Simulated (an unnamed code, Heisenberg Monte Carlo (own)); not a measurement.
## BaCr2As2: the spin model worked by hand

Task: from a short table of exchange couplings for BaCr2As2, derive the molecular field and what follows from it.

Method: PBEsol; plane-wave spin-polarised DFT, collinear, default PAW files, exchange couplings from one run's states, in the unnamed code.

**Measured values to reproduce.**

For BaCr2As2, ThCr2Si2 type tetragonal (polycrystalline), “Antiferromagnetic structure and electronic properties of BaCr2As2 and BaCrFeAs2” (2017, arxiv:1701.03127) gives, by powder neutron diffraction: ordering temperature (Neel temperature) 580 ± 10 K.

In doubt: couplings from runs with rigid moments are approximate, which bears on exchange couplings and what follows from them; warnings of the run leave room for a lower electronic state (unnamed code), so energies may not be the lowest and differences between runs may mislead.

### Step 1. The structure

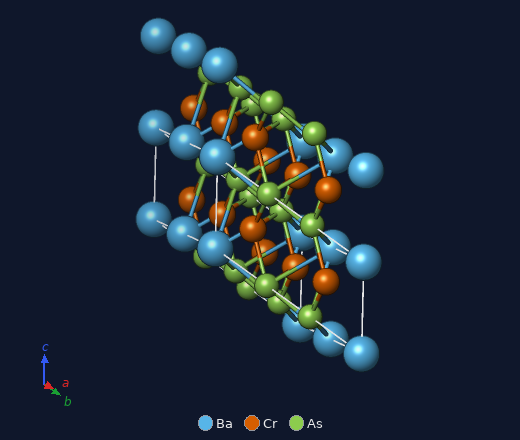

The cell as given, slightly off an axis (barium blue, chromium orange, arsenic green). 1×1×2 cells are drawn. Bonds to atoms that aren't drawn are left out. Some periodic images of atoms are drawn too.

### Step 2. Given

File input.yaml:

```yaml
crystal:
  lattice:
    - [-4.130208, 4.130208, 12.993382]
    - [0.0, 0.0, 12.993382]
    - [0.0, 4.130208, 0.0]
  atoms:
    - { symbol: Ba, position: [0.0, 0.0, 0.0] }
    - { symbol: Ba, position: [0.5, 0.0, 0.0] }
    - { symbol: Cr, position: [0.0, 0.25, 0.5], spin: 2.4 }
    - { symbol: Cr, position: [0.5, 0.25, 0.5], spin: -2.4 }
    - { symbol: Cr, position: [0.5, 0.75, 0.5], spin: -2.4 }
    - { symbol: Cr, position: [0.0, 0.75, 0.5], spin: 2.4 }
    - { symbol: As, position: [0.0, 0.351788, 0.0] }
    - { symbol: As, position: [0.5, 0.351788, 0.0] }
    - { symbol: As, position: [0.0, 0.648212, 0.0] }
    - { symbol: As, position: [0.5, 0.648212, 0.0] }
magnetization:
  spin_polarized: true
kpoints:
  mp_grid: { grid: [6, 12, 12] }
  band_path:
    path:
      - [0.0, 0.0, 0.0]
      - [0.5, 0.0, 0.5]
      - [0.0, 0.0, 0.5]
      - [0.0, 0.0, 0.0]
      - [0.5, 0.5, 0.0]
      - [1.0, 0.5, 0.5]
      - [0.5, 0.5, 0.5]
    npoints: 11
hamiltonian:
  xc: pbesol
scf:
  occupations: { method: fermi_dirac, width: 0.1 }
  lower_state_search: "off"
output:
  write_bands: true
  eigenstates:
    nscf_kmesh: { grid: [6, 12, 12] }
    top_band: c136
    exchange_couplings: { magnetic: [{ species: Cr }] }
checkpoint:
  read: ground.run
```

The run is started by

```bash
> dft run input.yaml --threads 4 --pin off --max-ram 8192MiB --backend cpu --events-out ev --progress --plain --runs-dir out
```

Numbers of over 12 decimals in the logs are rounded to 6 here.

The log of the run:

```text
[...]
k-point 0 ↑: bands = [... 64 lower, 10.8565, 11.5569, 11.8563, 11.9739, 11.9739, 12.1689, 12.1689, 12.2589, ... 16 higher]
  k-point 1 ↑: bands = [... 64 lower, 10.8614, 11.6822, 11.7225, 11.7335, 11.9459, 11.9555, 12.1780, 12.1813, ... 16 higher]
  k-point 2 ↑: bands = [... 64 lower, 10.7477, 11.2321, 11.4599, 11.5682, 11.7546, 11.9804, 12.0703, 12.4092, ... 16 higher]
  k-point 99 ↓: bands = [... 64 lower, 10.2026, 10.2026, 10.5794, 10.5794, 10.7035, 10.7035, 12.2992, 12.2992, ... 16 higher]
[key lines of the parts left out:]
SCF converged after 3 iterations
Magnetization: 0.0000 μB (68.0000 up, 68.0000 down)
Free energy (F): -44378.845953 eV
Fermi energy:    11.398630 eV
```

Run time: 6.8 min. Hardware: 4 threads of Arm Neoverse V2, shared host; peak memory 4.5 GiB.

No rotation is typed; constrained moments failed or did not fit here, and the run fell back to rigid ones.

This run about the antiferromagnetic state, at rigid moments, gave the couplings below. The convention is E = −Σ J_ij e_i·e_j over ordered pairs of unit vectors, so every pair counts twice and J > 0 favours parallel moments. The Cr atoms that carry the moments see the same couplings, so one of them stands for all; s is +1 for neighbours whose moment is parallel in this state and −1 for opposed ones.

| distance (Å) | neighbours z | s | J (meV) |
| --- | --- | --- | --- |
| 2.92 | 4 | -1 | -4.15 |
| 4.13 | 4 | +1 | 26.1 |
| 5.84 | 4 | +1 | -3.75 |
| 6.50 | 2 | +1 | 1.81 |
| 6.53 | 8 | -1 | -0.207 |
| 7.12 | 8 | -1 | -0.606 |

Shells beyond 7.12 Å are left out: from this cut on the running sum stays, over the next shells, within 2.5 % of the sum out to 10.5 Å, so closeness to the program's value is partly built in; the exercise shows the formula.

### Step 3. The molecular field

In mean field each spin sees h = 2 J₀ m along its own direction, with J₀ = Σ z s J (the 2 comes from counting each pair twice). For classical unit spins m = coth x − 1/x with x = h/k_BT, which is x/3 for small x, so order sets in at k_BT = 2 J₀/3.

| distance (Å) | z × s × J | term (meV) | running J₀ (meV) | 2 J₀/3k_B (K) |
| --- | --- | --- | --- | --- |
| 2.92 | 4 × (-1) × (-4.15) | 16.6 | 16.6 | 128 |
| 4.13 | 4 × (+1) × (26.1) | 104 | 121 | 936 |
| 5.84 | 4 × (+1) × (-3.75) | -15 | 106 | 820 |
| 6.50 | 2 × (+1) × (1.81) | 3.62 | 110 | 848 |
| 6.53 | 8 × (-1) × (-0.207) | 1.66 | 111 | 861 |
| 7.12 | 8 × (-1) × (-0.606) | 4.85 | 116 | 898 |

With k_B = 0.08617 meV/K: T = 2 × 116.1 / (3 × 0.08617) = 898 K. The program, summing all shells, gives 882 K.

### Step 4. A check against total energies

The energy of a collinear order is −Σ z s J a spin, with the signs s of that order. Summed by program over every pair out to 10.5 Å, against the free energies of self-consistent runs at a smearing of 0.1 eV (meV a magnetic atom, above «antiferro q=(1/2,1/2,1/2) +−−+»; q in fractions of the reciprocal vectors of the smallest cell):

| typed order | from the couplings | self-consistent | largest moment (μB) |
| --- | --- | --- | --- |
| antiferro +− | 16.2 | 19.0 | 2.40 |
| ferro ++ | 55.6 | 81.7 | 2.14 |
| antiferro q=(0,0,1/2) +−−+ | 237 | 193 | 2.20 |

### Step 5. Outcome

- J₀ from the table: 116 meV
- mean-field temperature by hand: 898 K
- mean-field temperature of the program: 882 K

**Reading.** The table gives J₀ = 116 meV and a mean-field temperature of 898 K, 1.9 % from the program's value. Summed by distance, the neighbours at 4.13 Å support the order most, with 104 meV. The negative terms, 1 of 6, work against the order and lower J₀ by 15 meV together. The couplings miss the energies of the other orders by up to 32 %; leaving out the last 1 Å of pairs moves the sums by up to 6.95 meV. Fluctuations lower the estimate: 550 K by Tyablikov and 565 K by Monte Carlo (own code), smoothed heat-capacity peak, against 882 K in mean field.

What this leaves open: The temperatures are classical; quantum spins would order higher, so which level comes nearest to experiment can rest on a cancellation. On simple test lattices, Monte Carlo cells of this size put the heat-capacity peak about 5 % under the transition. Couplings at another state differ pair by pair by 16 % of their summed size (both at rigid moments), so a Heisenberg model is only rough here. In sibling runs with other settings (strain; 3 of 3 at rigid moments) the mean-field temperature, where this order stays the lowest by its couplings, runs from 781 to 875 K. This exercise is set only for crystals whose listed pairs give the program's mean-field value within 4 %, so that agreement is no test of the method. Temperatures are for classical spins of fixed length. Couplings at rigid moments can miss size and sign. The cell is a computed entry of a database, at its computed volume; whether it is the phase that this substance takes at low temperature was not checked, so the results belong to this structure alone. The program's own search for lower states was off in the run that this rests on.

Computed beside measured:

```
                quantity  measured  mean field, by hand     Tyablikov  Monte Carlo (own code), smoothed heat-capacity peak
ordering temperature (K)       580        898 (+54.9 %)  550 (-5.1 %)                                         565 (-2.6 %)
```

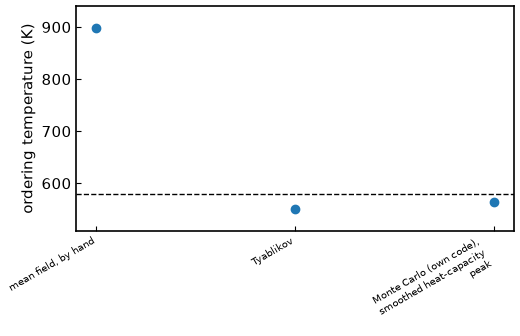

The ordering temperature by level; the dashed line is the measured value.

Measured values from arxiv:1701.03127 (2017).

How well it matches: For the ordering temperature, of the levels listed nearest comes Monte Carlo (own code), smoothed heat-capacity peak (-2.6 %) and farthest mean field, by hand (+54.9 %). No cell relaxation is part of this session.

[Logs and program files are shortened in this print: banners, set-up blocks, solver, clock and traceback lines can be left out without a mark of their own.]

[Logs are printed without paths, hosts, clocks, repeated set-up lines and the standing remarks that a program may print on its own settings, such as how far it seeks lower states.]

[Hosts, paths, dates, database ids (printed as entryN), source tags and the programs' standing remarks are cut or masked in the printed files.]

[Where a cell is said to come from a database of computed structures, the database is the Materials Project.]
